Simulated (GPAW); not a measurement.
**CsBr (Pm-3m): changed settings of a GW run in GPAW**

A base run on CsBr (Pm-3m), then changed inputs.

Calculated with GPAW 26.7.0; LDA and many-body steps on it, plane waves.

The database entry behind the starting cell differs from later determinations by our own check (0.1 to 0.3 % short, probably kX units), so it need not match the best structure at ambient conditions.

### 1. Starting point

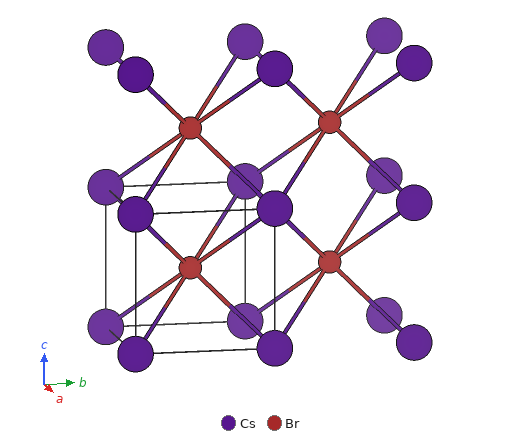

Start, viewed slightly off an axis; caesium purple, bromine red. 1×2×2 cells are drawn. Some periodic images of atoms are drawn too.

Structure file:

```xyz
2
Lattice="4.2860 0.0000 0.0000 0.0000 4.2860 0.0000 0.0000 0.0000 4.2860" Properties=species:S:1:pos:R:3 pbc="T T T"
Cs    0.0000    0.0000    0.0000
Br    2.1430    2.1430    2.1430
```

The cell and positions come from the Crystallography Open Database and are kept as given unless a step says otherwise. Spin-orbit coupling is left out unless a step names it.

### 2. Base

This step: GPAW 26.7.0; G0W0 on LDA, plane waves, PAW.

Now the one-shot GW correction: screening in the RPA, then the self-energy of the levels asked for.

File run.py:

```python
import json
import numpy as np
from gpaw.mpi import world
from gpaw.response.g0w0 import G0W0

gw = G0W0('full.gpw',
    filename='gw',
    kpts=[0],
    bands=(6, 10),
    ecut=80,
    nbands=127,
    integrate_gamma='WS',
    mpa={'npoles': 4, 'wrange': [0, 40], 'varpi': 20.0, 'eta0': 0.01, 'eta_rest': 1.0, 'alpha': 1})
gw.calculate()
res = {mode: {k: v for k, v in r.items() if k != 'sigma_eskwn'}
       for mode, r in gw.all_results.items()}

if world.rank == 0:
    with open('result.json', 'w') as f:
        json.dump(res, f, default=lambda x: x.tolist())
```

Started as:

```
$ mpirun -n 4 gpaw python run.py
```

Numbers of over 12 decimals in the logs are rounded to 6 here.

The log of the run:

```text
Using integrator: PointIntegrator
FrequencyGridDescriptor(from 0.000+0.010j to 40.000+20.000j eV, 8 points)
Nonperiodic BCs:  [False False False]
Using integrator: PointIntegrator
FrequencyGridDescriptor(from 0.000+0.010j to 40.000+20.000j eV, 8 points)
Nonperiodic BCs:  [False False False]
  ___  _ _ _
 |   || | | |
 | | || | | |
 |__ ||_____|
 |___|

BZ k-points: Symmetries present (total): 48

  [... matrices ...]
64 k-points: 4 x 4 x 4 Monkhorst-Pack grid + [1/8,1/8,1/8]
10 k-points in the irreducible part of the Brillouin zone
       k-points in crystal coordinates                weights
   0:     0.00000000    0.00000000    0.00000000          1/64
   1:     0.25000000    0.00000000    0.00000000          6/64
   2:     0.25000000    0.25000000    0.00000000         12/64
   3:     0.25000000    0.25000000    0.25000000          8/64
   4:     0.50000000    0.00000000    0.00000000          3/64
   5:     0.50000000    0.25000000    0.00000000         12/64
   6:     0.50000000    0.25000000    0.25000000         12/64
   7:     0.50000000    0.50000000    0.00000000          3/64
   8:     0.50000000    0.50000000    0.25000000          6/64
   9:     0.50000000    0.50000000    0.50000000          1/64

Distributing spins, k-points and bands (1 x 1 x 4) over 4 processes
Number of blocks: 1

Quasi particle states:
k-points (IBZ indices): [0]
Band range: (6, 10)
  [... matrices ...]
Computational parameters:
Plane wave cut-off: 80 eV
Number of bands: 127
Coulomb cutoff: None
Broadening: 0.1 eV

fxc modes: GW
Kernel: RPA
Using multipole approximation:
  Number of poles: 4
  Energy range: Re(E[-1]) = 1.470 Hartree
  Imaginary range: Im(E[-1]) = 0.735 Hartree
  Imaginary shift: Im(E[1]) = 0.037 Hartree
  Imaginary Origin shift: Im(E[0])= 0.000 Hartree
Summing all q:

Calculating screened Coulomb potential
No Coulomb truncation
FrequencyGridDescriptor(from 0.000+0.010j to 40.000+20.000j eV, 8 points)
Removing empty qpoint cache files...

Calculating chi0 body with:
    Ground state adapter containing:
    Number of spins: 1
    Number of kpoints: 64
    Number of irreducible kpoints: 10
    Number of completely occupied states: 8
    Number of partially occupied states: 8
    Occupied states memory: 1.130493 M / cpu

    Linear response parametrization:
    q_c: [0.0, 0.0, 0.0]
    Number of frequency points: 8
    Planewave cutoff: 80.0
    Number of bands: 127
    Number of planewaves: 123
    Broadening (eta): 1e-06
    comm.size: 4
    kncomm.size: 4
    blockcomm.size: 1

    Memory estimate of potentially large arrays:
        chi0_wGG: 1.846802 M / cpu
Integrating chi0 body.

Symmetries of q_c:
    Direct symmetries (Uq -> q): 48
    Indirect symmetries (TUq -> q): 0
In total 48 allowed symmetries.

  [... matrices ...]
10 groups of equivalent kpoints. 84.375% reduction.

Integral kind: response function
Integrating chi0 head and wings.

Symmetries of q_c:
    Direct symmetries (Uq -> q): 48
    Indirect symmetries (TUq -> q): 0
In total 48 allowed symmetries.

  [... matrices ...]
10 groups of equivalent kpoints. 84.375% reduction.

Integral kind: response function wings

Calculating chi0 body with:
    Ground state adapter containing:
    Number of spins: 1
    Number of kpoints: 64
    Number of irreducible kpoints: 10
    Number of completely occupied states: 8
    Number of partially occupied states: 8
    Occupied states memory: 1.130493 M / cpu

[... the further q-points ...]

Results:
f:      Occupation numbers
eps:     KS-eigenvalues [eV]
vxc:     KS vxc [eV]
exx:     Exact exchange [eV]
sigma:   Self-energies [eV]
dsigma:  Self-energy derivatives
Z:       Renormalization factors
qp:      QP-energies [eV]

k-point 0 (0): (0.000, 0.000, 0.000)                GW
band       f     eps     vxc     exx   sigma  dsigma       Z      qp
                                                                   GW
   6   1.000   1.970 -15.954 -19.451   2.053  -0.262   0.792   0.826
   7   1.000   1.970 -15.954 -19.451   2.053  -0.262   0.792   0.826
   8   0.000   6.106  -9.861  -5.364  -3.129  -0.180   0.848   7.266
   9   0.000   6.659  -8.452  -4.042  -3.136  -0.183   0.845   7.736
```

The job ended after 30 s (4 MPI ranks of Arm Neoverse V2, shared host; peak memory 1.1 GiB).

Numbers from this step:

```
G0W0 gap on the points computed              : 6.440 eV
least direct G0W0 gap on the computed points : 6.440 eV
Z at the valence top                         : 0.7924
Z at the conduction bottom                   : 0.8477
starting gap on the mesh                     : 4.136 eV
k of the valence top                         : 0, 0, 0
k of the conduction bottom                   : 0, 0, 0
```

The gap on the mesh goes from 4.14 eV to 6.44 eV, a correction of +2.30 eV.

### 3. Number of poles

Edit run.py of step 2 so:

```diff
@@ -12,3 +12,3 @@
     integrate_gamma='WS',
-    mpa={'npoles': 4, 'wrange': [0, 40], 'varpi': 20.0, 'eta0': 0.01, 'eta_rest': 1.0, 'alpha': 1})
+    mpa={'npoles': 8, 'wrange': [0, 30], 'varpi': 20.0, 'eta0': 0.01, 'eta_rest': 1.0, 'alpha': 1})
 gw.calculate()
```

Started as:

```
$ mpirun -n 4 gpaw python run.py
```

The log of the run:

```text
Using integrator: PointIntegrator
FrequencyGridDescriptor(from 0.000+0.010j to 30.000+20.000j eV, 16 points)
Nonperiodic BCs:  [False False False]
Using integrator: PointIntegrator
FrequencyGridDescriptor(from 0.000+0.010j to 30.000+20.000j eV, 16 points)
Nonperiodic BCs:  [False False False]
  ___  _ _ _
 |   || | | |
 | | || | | |
 |__ ||_____|
 |___|

BZ k-points: Symmetries present (total): 48

  [... matrices ...]
64 k-points: 4 x 4 x 4 Monkhorst-Pack grid + [1/8,1/8,1/8]
10 k-points in the irreducible part of the Brillouin zone
       k-points in crystal coordinates                weights
   0:     0.00000000    0.00000000    0.00000000          1/64
   1:     0.25000000    0.00000000    0.00000000          6/64
   2:     0.25000000    0.25000000    0.00000000         12/64
[...]
8:     0.50000000    0.50000000    0.25000000          6/64
   9:     0.50000000    0.50000000    0.50000000          1/64

Distributing spins, k-points and bands (1 x 1 x 4) over 4 processes
Number of blocks: 1

Quasi particle states:
k-points (IBZ indices): [0]
Band range: (6, 10)
  [... matrices ...]
Computational parameters:
Plane wave cut-off: 80 eV
Number of bands: 127
Coulomb cutoff: None
Broadening: 0.1 eV

fxc modes: GW
Kernel: RPA
Using multipole approximation:
  Number of poles: 8
  Energy range: Re(E[-1]) = 1.102 Hartree
  Imaginary range: Im(E[-1]) = 0.735 Hartree
  Imaginary shift: Im(E[1]) = 0.037 Hartree
  Imaginary Origin shift: Im(E[0])= 0.000 Hartree
Summing all q:

Calculating screened Coulomb potential
No Coulomb truncation
FrequencyGridDescriptor(from 0.000+0.010j to 30.000+20.000j eV, 16 points)
Removing empty qpoint cache files...

Calculating chi0 body with:
    Ground state adapter containing:
    Number of spins: 1
    Number of kpoints: 64
    Number of irreducible kpoints: 10
    Number of completely occupied states: 8
    Number of partially occupied states: 8
    Occupied states memory: 1.130493 M / cpu

    Linear response parametrization:
    q_c: [0.0, 0.0, 0.0]
    Number of frequency points: 16
    Planewave cutoff: 80.0
    Number of bands: 127
    Number of planewaves: 123
    Broadening (eta): 1e-06
    comm.size: 4
    kncomm.size: 4
    blockcomm.size: 1

    Memory estimate of potentially large arrays:
        chi0_wGG: 3.693603515625 M / cpu
Integrating chi0 body.

Symmetries of q_c:
    Direct symmetries (Uq -> q): 48
    Indirect symmetries (TUq -> q): 0
In total 48 allowed symmetries.

  [... matrices ...]
10 groups of equivalent kpoints. 84.375% reduction.

Integral kind: response function
Integrating chi0 head and wings.

Symmetries of q_c:
    Direct symmetries (Uq -> q): 48
    Indirect symmetries (TUq -> q): 0
In total 48 allowed symmetries.

  [... matrices ...]
10 groups of equivalent kpoints. 84.375% reduction.

Integral kind: response function wings

Calculating chi0 body with:
    Ground state adapter containing:
    Number of spins: 1
    Number of kpoints: 64
    Number of irreducible kpoints: 10
    Number of completely occupied states: 8
    Number of partially occupied states: 8
    Occupied states memory: 1.130493 M / cpu

[... the further q-points ...]

Results:
f:      Occupation numbers
eps:     KS-eigenvalues [eV]
vxc:     KS vxc [eV]
exx:     Exact exchange [eV]
sigma:   Self-energies [eV]
dsigma:  Self-energy derivatives
Z:       Renormalization factors
qp:      QP-energies [eV]

k-point 0 (0): (0.000, 0.000, 0.000)                GW
band       f     eps     vxc     exx   sigma  dsigma       Z      qp
                                                                   GW
   6   1.000   1.970 -15.954 -19.451   2.056  -0.259   0.794   0.826
   7   1.000   1.970 -15.954 -19.451   2.056  -0.259   0.794   0.826
   8   0.000   6.106  -9.861  -5.364  -3.129  -0.178   0.849   7.267
   9   0.000   6.659  -8.452  -4.042  -3.133  -0.182   0.846   7.740
```

It took 47 s on 4 MPI ranks; peak memory 1.3 GiB; 3.1 min of CPU time.

This step gave:

```yaml
g0w0_gap_on_the_points_computed: 6.442 eV
least_direct_g0w0_gap_on_the_computed_points: 6.442 eV
z_at_the_valence_top: 0.7942
z_at_the_conduction_bottom: 0.8488
starting_gap_on_the_mesh: 4.136 eV
k_of_the_valence_top: 0, 0, 0
k_of_the_conduction_bottom: 0, 0, 0
```

Against G0W0 in GPAW (4×4×4 mesh, 127 bands, screening to 80 eV, multipole), the gap moves by +0.002 eV.

### 4. Side by side

Times are wall times on 4 MPI ranks of Arm Neoverse V2, shared host, good to a factor of about two.

| run | mesh | bands | screening cutoff (eV) | DFT gap (eV) | gap on the mesh (eV) | direct (eV) | time |
| --- | --- | --- | --- | --- | --- | --- | --- |
| base | 4×4×4 | 127 | 80 | 4.136 | 6.440 | 6.440 | 30 s |
| number of poles | 4×4×4 | 127 | 80 | 4.136 | 6.442 | 6.442 | 47 s |

### 5. Results

| Item | Value |
| --- | --- |
| base | 6.440 eV |
| number of poles | 6.442 eV |
| known limits | not at the basis limit; no spin-orbit coupling |

**Reading.** Number of poles: +0.002 eV against base. Bands and cutoff are finite, so the gap is not at the basis limit. The miss can reach some tenths of an eV and take either sign; the mesh is an error of its own. These stock PAW sets were not made for GW; the filled d or f shell of Br lies in the frozen core, which bears on start and correction. In the G0W0 runs levels were corrected at 1 k point alone, so a gap called «on the mesh» is the least over those, and an edge elsewhere would be missed. The many-body steps are scalar-relativistic: spin-orbit coupling is not in them.

[Paths, hosts, dates, memory and timing lines, banners, echoed tables and standing remarks are left out of the program output.]

[Logs are printed without paths, hosts, clocks, repeated set-up lines and the standing remarks that a program may print on its own settings, such as how far it seeks lower states.]

[Runs of the session that timed out or met a known fault of the program may be left out.]

[Hosts, paths, dates, database ids (printed as entryN), source tags and the programs' standing remarks are cut or masked in the printed files.]
